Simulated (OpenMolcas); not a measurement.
## Run report: V³⁺, multiconfigurational calculation

V³⁺, among 6 point charges of −2 e at 2.05 Å, octahedron (Oh), whose field is part of the energies. Computed at this level: state-averaged SS-CASPT2, IPEA shift 0.25, imaginary shift 0.1 hartree, closed shells 3s 3p correlated, active space 2 electrons in the shell 3d, basis ANO-RCC-VDZP, DKH2 scalar Hamiltonian, spin-orbit coupling by RASSI with atomic mean-field integrals (OpenMolcas).

Input:
```
&GATEWAY
Coord
1

V 0.0 0.0 0.0
Basis=ANO-RCC-VDZP
Group=XYZ
NoMove
AngMom=0.0 0.0 0.0
AMFI
XField
3 Angstrom 0
2.050000 0.000000 0.000000 -2.000000
0.000000 2.050000 0.000000 -2.000000
0.000000 0.000000 2.050000 -2.000000
&SEWARD
&RASSCF
FileOrb=start.orb
Symmetry=1
Spin=3
nActEl=2 0 0
Inactive=3 6
Ras2=5 0
CIRoot=10 10 1
SDav=10
CIMx=300
Iter=120 100
PrWF=0.3
OrbListing=Nothing
MaxOrb=0
>>> COPY $Project.JobIph JOB001
&RASSCF
FileOrb=start.orb
Symmetry=1
Spin=1
nActEl=2 0 0
Inactive=3 6
Ras2=5 0
CIRoot=15 15 1
SDav=15
CIMx=300
Iter=120 100
PrWF=0.3
OrbListing=Nothing
MaxOrb=0
>>> COPY $Project.JobIph JOB002
&RASSI
NrOfJobIphs=2 10 15
1 2 3 4 5 6 7 8 9 10
1 2 3 4 5 6 7 8 9 10 11 12 13 14 15
IphNames
JOB001
JOB002
EJob
SpinOrbit
DIPRint=1.0
SOCoupling=1000.0
Subsets=2
Property=9
'ANGMOM' 1 'ANGMOM' 2 'ANGMOM' 3 'MLTPL  1' 1 'MLTPL  1' 2 'MLTPL  1' 3
'AMFI' 1 'AMFI' 2 'AMFI' 3
SOProperty=3
'ANGMOM' 1 'ANGMOM' 2 'ANGMOM' 3
>>> COPY JOB001 $Project.JobIph
&CASPT2
Multistate=10 1 2 3 4 5 6 7 8 9 10
NoMult
Frozen=2 3
IPEA=0.25
Imaginary=0.1
MaxIter=60
WThr=0.0 0.3 0.05
PrWF=0.5
NoMix
>>> COPY JOB002 $Project.JobIph
&CASPT2
Multistate=15 1 2 3 4 5 6 7 8 9 10 11 12 13 14 15
NoMult
Frozen=2 3
IPEA=0.25
Imaginary=0.1
MaxIter=60
WThr=0.0 0.3 0.05
PrWF=0.5
NoMix
```

The file start.orb holds starting orbitals from an earlier step. A driver script formed the levels outside the program, from RASSI's spin-orbit matrix and the CASPT2 energies (for multi-state variants, the effective Hamiltonian), averaged over the components of each term or state. The log and the time are those of the CASPT2 step.

Hardware: 1 CPU thread, shared host.

Log (extracts):
```
--- CASPT2 ---
Orbital specifications:
      -----------------------

      Symmetry species                           1   2
                                                ag  au
      Frozen orbitals                            2   3
      Inactive orbitals                          1   3
      Active orbitals                            5   0
      Secondary orbitals                         7  13
      Deleted orbitals                           0   0
      Number of basis functions                 15  19
Type of calculation                        SS-CASPT2
      Fock operator                              state-specific
      IPEA shift                                 0.25
      Real shift                                 0.00
      Imaginary shift                            0.10
      The input orbitals will be transformed to quasi-canonical
Reference energy:        -955.6888529846
      E2 (Non-variational):      -0.2120874463
      Shift correction:          -0.0000905739
      E2 (Variational):          -0.2121780202
      Total energy:            -955.9010310048
      Residual norm:              0.0000003808
      Reference weight:           0.96124
      Contributions to the CASPT2 correlation energy
      Active & Virtual Only:         -0.0041413870
      One Inactive Excited:          -0.0721944070
      Two Inactive Excited:          -0.1357516523
Reference energy:        -955.6888529846
      E2 (Non-variational):      -0.2107245738
      Shift correction:          -0.0000858829
      E2 (Variational):          -0.2108104567
      Total energy:            -955.8996634413
      Residual norm:              0.0000003598
      Reference weight:           0.96192
      Contributions to the CASPT2 correlation energy
      Active & Virtual Only:         -0.0039748673
      One Inactive Excited:          -0.0713472149
      Two Inactive Excited:          -0.1354024916
::    CASPT2 Root  1     Total energy:   -955.90103100
::    CASPT2 Root  2     Total energy:   -955.89966344
::    CASPT2 Root  3     Total energy:   -955.89966374
::    CASPT2 Root  4     Total energy:   -955.87936642
::    CASPT2 Root  5     Total energy:   -955.87936550
::    CASPT2 Root  6     Total energy:   -955.87833907
::    CASPT2 Root  7     Total energy:   -955.85320475
::    CASPT2 Root  8     Total energy:   -955.82200271
::    CASPT2 Root  9     Total energy:   -955.82200392
::    CASPT2 Root 10     Total energy:   -955.82090625
--- CASPT2 ---
Orbital specifications:
      -----------------------

      Symmetry species                           1   2
                                                ag  au
      Frozen orbitals                            2   3
      Inactive orbitals                          1   3
      Active orbitals                            5   0
      Secondary orbitals                         7  13
      Deleted orbitals                           0   0
      Number of basis functions                 15  19
Type of calculation                        SS-CASPT2
      Fock operator                              state-specific
      IPEA shift                                 0.25
      Real shift                                 0.00
      Imaginary shift                            0.10
      The input orbitals will be transformed to quasi-canonical
Reference energy:        -955.6223194684
      E2 (Non-variational):      -0.2233295522
      Shift correction:          -0.0001289609
      E2 (Variational):          -0.2234585131
      Total energy:            -955.8457779814
      Residual norm:              0.0000000678
      Reference weight:           0.95706
      Contributions to the CASPT2 correlation energy
      Active & Virtual Only:         -0.0090745887
      One Inactive Excited:          -0.0720956276
      Two Inactive Excited:          -0.1421593359
Reference energy:        -955.6223194684
      E2 (Non-variational):      -0.2230257824
      Shift correction:          -0.0001291090
      E2 (Variational):          -0.2231548914
      Total energy:            -955.8454743598
      Residual norm:              0.0000007569
      Reference weight:           0.95720
      Contributions to the CASPT2 correlation energy
      Active & Virtual Only:         -0.0090367341
      One Inactive Excited:          -0.0719660691
      Two Inactive Excited:          -0.1420229791
::    CASPT2 Root  1     Total energy:   -955.84577798
::    CASPT2 Root  2     Total energy:   -955.84547436
::    CASPT2 Root  3     Total energy:   -955.84606285
::    CASPT2 Root  4     Total energy:   -955.84009669
::    CASPT2 Root  5     Total energy:   -955.84010348
::    CASPT2 Root  6     Total energy:   -955.80424495
::    CASPT2 Root  7     Total energy:   -955.80421583
::    CASPT2 Root  8     Total energy:   -955.80409698
::    CASPT2 Root  9     Total energy:   -955.79039089
::    CASPT2 Root 10     Total energy:   -955.79038636
::    CASPT2 Root 11     Total energy:   -955.79034331
::    CASPT2 Root 12     Total energy:   -955.79647244
::    CASPT2 Root 13     Total energy:   -955.77910568
::    CASPT2 Root 14     Total energy:   -955.77898557
::    CASPT2 Root 15     Total energy:   -955.67728554
```

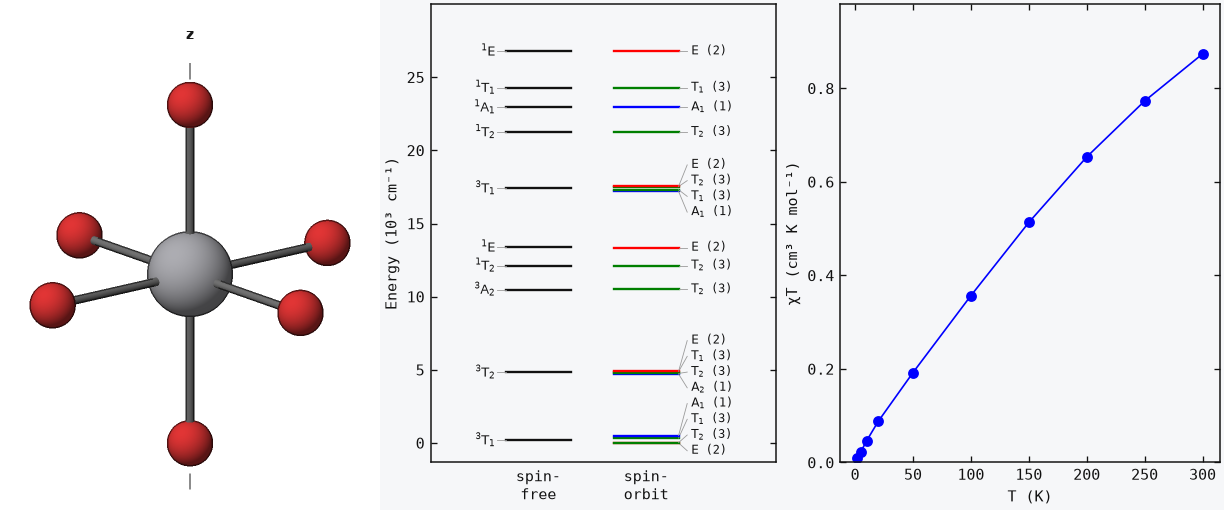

**Figure 1.** V³⁺ (3d²) among 6 point charges of −2 e at 2.05 Å, arranged as: octahedron (Oh), with its levels and susceptibility. Labels give the representation in O, Td, D4 or D3 as the site allows (double group for half-integer spin) where it could be assigned and, in brackets, the degeneracy; spin-free states, where drawn, share the zero of the spin-orbit levels. Powder susceptibility by Van Vleck's formula. The ground level is E, doubly degenerate, 100 % from states of spin multiplicity 3. Its principal g values are all close to zero. The next level lies at 19 cm⁻¹ (T₂). The lowest spin-free state is ³T₁, from the free-ion F term; of the same spin there follow at 4,630 cm⁻¹ (³T₂), 10,300 cm⁻¹ (³A₂) and 17,200 cm⁻¹ (³T₁) above it. χT is 0.00918 cm³ K mol⁻¹ at 2 K and 0.874 at 300 K, an effective moment of 2.64 μB.

Key numbers:

| quantity | value |
| --- | --- |
| outcome | converged; degenerate states are split by up to 300 cm⁻¹ |
| energy of the lowest spin-free term | −955.90012 hartree |
| energy of the lowest spin-orbit level | −955.90098 hartree |
| CASPT2 correlation energy | −0.2113 hartree |
| largest spread among components of a term | 300.1 cm⁻¹ |
| lowest reference weight | 0.948 |
| wall time | 1.1 s |

Notes:

The components of ³T1, which symmetry makes degenerate, are split by 300 cm⁻¹ in CASPT2, and those of 3 more by over 50 cm⁻¹. This is an artefact; the levels of such states rest on averages and are uncertain by about as much. Caveats: point charges lack covalency, field too small at true ligand charges.
